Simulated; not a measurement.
# Run report: YPt3, single-point calculation

System: YPt3 (Pm-3m, 4 atoms in the cell).
Method: DFT PBE, scalar-relativistic, plane waves, PAW, no spin polarisation.

The structure derives from an entry of the Crystallography Open Database. Figures and captions count atoms from 1; the log counts them from 0 in places.

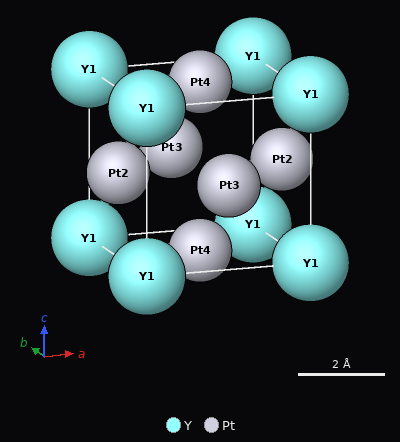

Fig. 1: The structure as given in the input (spheres-only view of the cell of the calculation, seen slightly off an axis; atoms are numbered from 1 in the order of the input).

### Input
```yaml
crystal:
  lattice:
    - [4.069, 0.0, 0.0]
    - [0.0, 4.069, 0.0]
    - [0.0, 0.0, 4.069]
  atoms:
    - { symbol: "Y", position: [0.0, 0.0, 0.0] }
    - { symbol: Pt, position: [0.0, 0.5, 0.5] }
    - { symbol: Pt, position: [0.5, 0.0, 0.5] }
    - { symbol: Pt, position: [0.5, 0.5, 0.0] }
basis:
  ecutwfc: 420
  fft_grid_basis: typed
kpoints:
  mp_grid: { grid: [8, 8, 8] }
hamiltonian:
  xc: pbe
  pseudopotentials: { kind: paw }
scf:
  occupations: { method: gaussian, width: 0.05 }
  n_extra_bands: 6
output:
  forces: true
  stress: false
  eigenvalues: true
  bader: false
  write_density: false
  volumetric_format: npy
  band_densities:
    - { e_range: [-0.25, 0.25] }
    - { e_range: [-1.2, 0.0] }
    - { e_range: [0.0, 1.2] }
    - { e_range: [-8.43, -5.6] }
    - { e_range: [-5.6, -2.8] }
    - { e_range: [-21.66, -21.41] }
  dos:
    e_range: [-30, 8]
    de: 0.02
    method: { smearing: { sigma: 0.03, scheme: gaussian } }
    projected: { site_lists: { Pt: [Pt], "Y": ["Y"] } }
checkpoint:
  read: start.run
  write: ck
  compress: false
  write_wavefunctions: false
  write_every: 100000
```

Launched with:
```bash
dft run input.yaml --threads 1 --pin off --max-ram 2560MiB --backend cpu --events-out ev --progress --plain --runs-dir out
```

### The program's output
```
scf.n_extra_bands = 6 over 33 filled bands (N_el = 65.0): the run solves 39 bands
Engine: dft, aarch64-unknown-linux-gnu
Pseudopotentials: kind: paw
Pseudopotential: Y, paw, valence charge 11, recommended cutoff 420 eV (normal), Y.paw
Pseudopotential: Pt, paw, valence charge 18, recommended cutoff 420 eV (normal), Pt.paw
Functional definition: PBE
  parameter kappa = 0.804
  parameter beta = 0.06672455060314922
  exchange = pbe_x(kappa = kappa, mu = beta*pi^2/3)
  correlation = pbe_c(beta = beta)
Crystal: 4 atoms, lattice volume = 67.369 Å³
Basis set: ecut = 420 eV, 1357 PW (Γ), exchange–correlation on 60×60×60 points (8 copies of the dense FFT grid, shifted against one another)
Bands: 39, of which v1, the nominal top of the filled ones, is band 33 counted from 1 (32 counted from 0)
Symmetry: 48 space group operations
Space group: Pm-3m (ITA 221), of the structure as read, at distance tolerance 4.1e-5 Å
k-points: 35 of 512
Non-local potential: Y, projectors of the file, l = 0: 3, l = 1: 2, l = 2: 2, l = 3: 1
Non-local potential: Pt, projectors of the file, l = 0: 3, l = 1: 2, l = 2: 2, l = 3: 1
PAW form: soft (Blöchl's): semilocal exchange-correlation on the pseudo side does not see the compensation charge
PAW one-centre angular grid: Y, 590 points (default); XC on 64 Gauss nodes
PAW one-centre angular grid: Pt, 590 points (default); XC on 64 Gauss nodes
Initial density: read from a saved state, or passed on in memory by an earlier SCF of this step, an earlier step, the calling program or the single point that the run made first
Stability of the state it starts from, as read at its close in the unpolarized treatment: not read negative (Ritz values of 1 − χ₀K, real part plus size of imaginary part, from 1.0 to 1.5, by its mixing steps under the symmetry group of the SCF that read it)
Initial wavefunctions: pseudopotential atomic-orbital guess
Functional: x = pbe(κ = 0.804, μ = 0.2195149727645171), c = pbe(β = 0.06672455060314922)
iter 1 solved again at ethr=5.08e-8 eV; its pass at ethr=3.10e-3 eV (dr2=3.30e-5 eV) is discarded
SCF iter   1: F=—  HF=-41421.590246 eV  |F-HF|=—  |Δ(HF+E_count)|=         —  Δρ=5.98e-6  dr2=2.79e-8  ethr=5.08e-8  ⟨swp⟩=3.1  Hψ=7962  notcnv=0
preconditioner: auto → Kerker (q_TF=auto, 2.712 Å⁻¹)  [metal: Δε(μ)=0.020 eV  Ē_g=9.625 eV  σ=0.050 eV  W_gap=0.22  n_scr=26 (ndim 8)  ℏωp=28.3 eV  f_vac=0.000  D(μ)=3.21/eV (n_scr^D=26)]
SCF iter   2: F=-41421.590246 eV  HF=-41421.590246 eV  |F-HF|=5.75e-9  |Δ(HF+E_count)|=   1.88e-8  Δρ=3.98e-6  dr2=1.42e-8  ethr=4.29e-11  ⟨swp⟩=5.9  Hψ=5000  notcnv=0
SCF 1 converged in 2 iterations: F = -41421.590246 eV  dr2 = 1.42e-8
  greatest PAW one-centre occupation: 1.000 electrons in one spin orbital (limit 2), on the Pt atom at site 2 (counted from 0), in its partial waves of l = 0
SCF converged after 2 iterations
Free energy (F): -41421.590246 eV
Harris-Foulkes:  -41421.590246 eV  (|F-HF|=5.75e-9)
Internal energy: -41421.586235 eV  (E = F + TS)
E sigma→0 (E₀):  -41421.588240 eV
Entropy (-TS):   -0.004011 eV (-1.003 meV/atom)
Fermi energy:    20.039662 eV
--- Per-component energies (eV) ---
  E_band       = -541.870931
  E_kinetic    = 2228.651942
  E_local      = -5478.979433  (includes V_loc(G=0)·N_el)
  E_nonlocal   = 648.862758
  E_hartree    = 2047.546290
  E_xc         = -963.765925
  E_vxc        = -1114.320992  (∫ρ·V_xc dr)
  E_paw        = -31188.341758  (= ΣΔE_a)
  E_vpaw       = -921.181236  (= ΣTr[D̂ρ^β])
  E_aug_tail   = 0.000636  (compensation charges beyond the density's cutoff)
  E_ewald      = -8715.560745
  E_smearing   = -0.004011  (= −TS)
  E_closure    = 0.000000  (closes the sum)
  Σ components = -41421.590246   (vs F -41421.590246, Δ=0.00e0)
--- Forces (eV/Å), atoms counted from 1 ---
  atom   1  Y     -0.00000000     0.00000000     0.00000000
  atom   2  Pt     0.00000000    -0.00000000     0.00000000
  atom   3  Pt     0.00000000    -0.00000000     0.00000000
  atom   4  Pt    -0.00000000     0.00000000     0.00000000
  max |Σ_I F_I| component: 9.20e-29 eV/Å
--- Band table (eV; the first three rows and the last of 35) ---
  k-point 0: bands = ["-78.0008", "-77.9815", "-77.9815", "-32.3397", "-32.3397", "-32.3397", "-32.2048", "-32.2048", "-32.2048", "-32.1262", "-32.1262", "-32.1262", "-21.2815", "-1.3974", "-1.3974", "-1.3974", "11.6344", "14.2351", "14.2351", "14.4452", "14.6948", "14.6948", "14.6948", "17.3958", "17.3958", "17.3958", "19.0132", "19.0132", "19.9244", "20.3995", "20.3995", "20.3995", "22.8816", "22.8816", "22.8816", "24.0695", "24.0695", "26.7388", "26.7388"]
  k-point 1: bands = ["-78.0002", "-77.9822", "-77.9815", "-32.3351", "-32.3351", "-32.3320", "-32.2061", "-32.2061", "-32.2051", "-32.1348", "-32.1296", "-32.1296", "-21.2796", "-1.4267", "-1.4014", "-1.4014", "11.8420", "14.3463", "14.3924", "14.5644", "14.7636", "14.8215", "14.8215", "17.2887", "17.4685", "17.4685", "18.8757", "19.0230", "19.7684", "19.8459", "19.8459", "20.4000", "21.5963", "23.1160", "23.1160", "24.0050", "24.6745", "26.6534", "26.6534"]
  k-point 2: bands = ["-77.9983", "-77.9840", "-77.9815", "-32.3228", "-32.3228", "-32.3100", "-32.2101", "-32.2101", "-32.2058", "-32.1591", "-32.1379", "-32.1379", "-21.2748", "-1.4964", "-1.4110", "-1.4110", "12.4311", "14.6056", "14.8361", "14.8947", "14.9564", "15.1941", "15.1941", "17.0046", "17.6379", "17.6379", "18.4988", "18.8273", "18.8273", "18.9855", "19.3679", "19.7672", "20.4011", "23.0103", "23.0103", "23.8164", "24.8201", "26.5704", "26.9009"]
  k-point 34: bands = ["-77.9879", "-77.9879", "-77.9879", "-32.4093", "-32.3139", "-32.3139", "-32.3139", "-32.1419", "-32.1419", "-32.1304", "-32.1304", "-32.1304", "-21.2668", "-1.4816", "-1.4816", "-1.4816", "13.8969", "13.8969", "13.8969", "14.9223", "16.6188", "16.6188", "16.6188", "17.3994", "17.3994", "17.3994", "17.9041", "17.9041", "19.7718", "19.9926", "19.9926", "19.9926", "21.3512", "21.3512", "21.3512", "22.7335", "22.7335", "22.7335", "26.1157"]
--- Band densities, each state counted as filled ---
  window                                       electrons  max residual (eV)  cut levels
  e_range: [-0.25, 0.25]                        1.500000             1.6e-4           0
  e_range: [-1.2, 0]                            4.089844             2.3e-6           0
  e_range: [0, 1.2]                             0.945312             4.5e-4           0
  e_range: [-8.43, -5.6]                        2.136719             2.3e-6           0
  e_range: [-5.6, -2.8]                        15.687500             2.3e-6           0
  e_range: [-21.66, -21.41]                     6.000000             1.8e-6           0
```

### Results in brief

| quantity | value |
| --- | --- |
| outcome | converged |
| space group (tolerance 0.01 Å) | Pm-3m (221) |
| electrons treated | 65 |
| free energy | −41421.5902 eV |
| Fermi energy | 20.040 eV |
| gap on the k-point mesh | none (metallic) |
| largest force (length of the vector) | under 0.001 eV/Å |
| hardware | 1 thread of Arm Neoverse N1, 98 GiB of memory available, shared host |
| wall time | 7.8 s |
| peak memory | 0.36 GiB |

### Remarks

Spin–orbit coupling is left out, which matters for Pt.
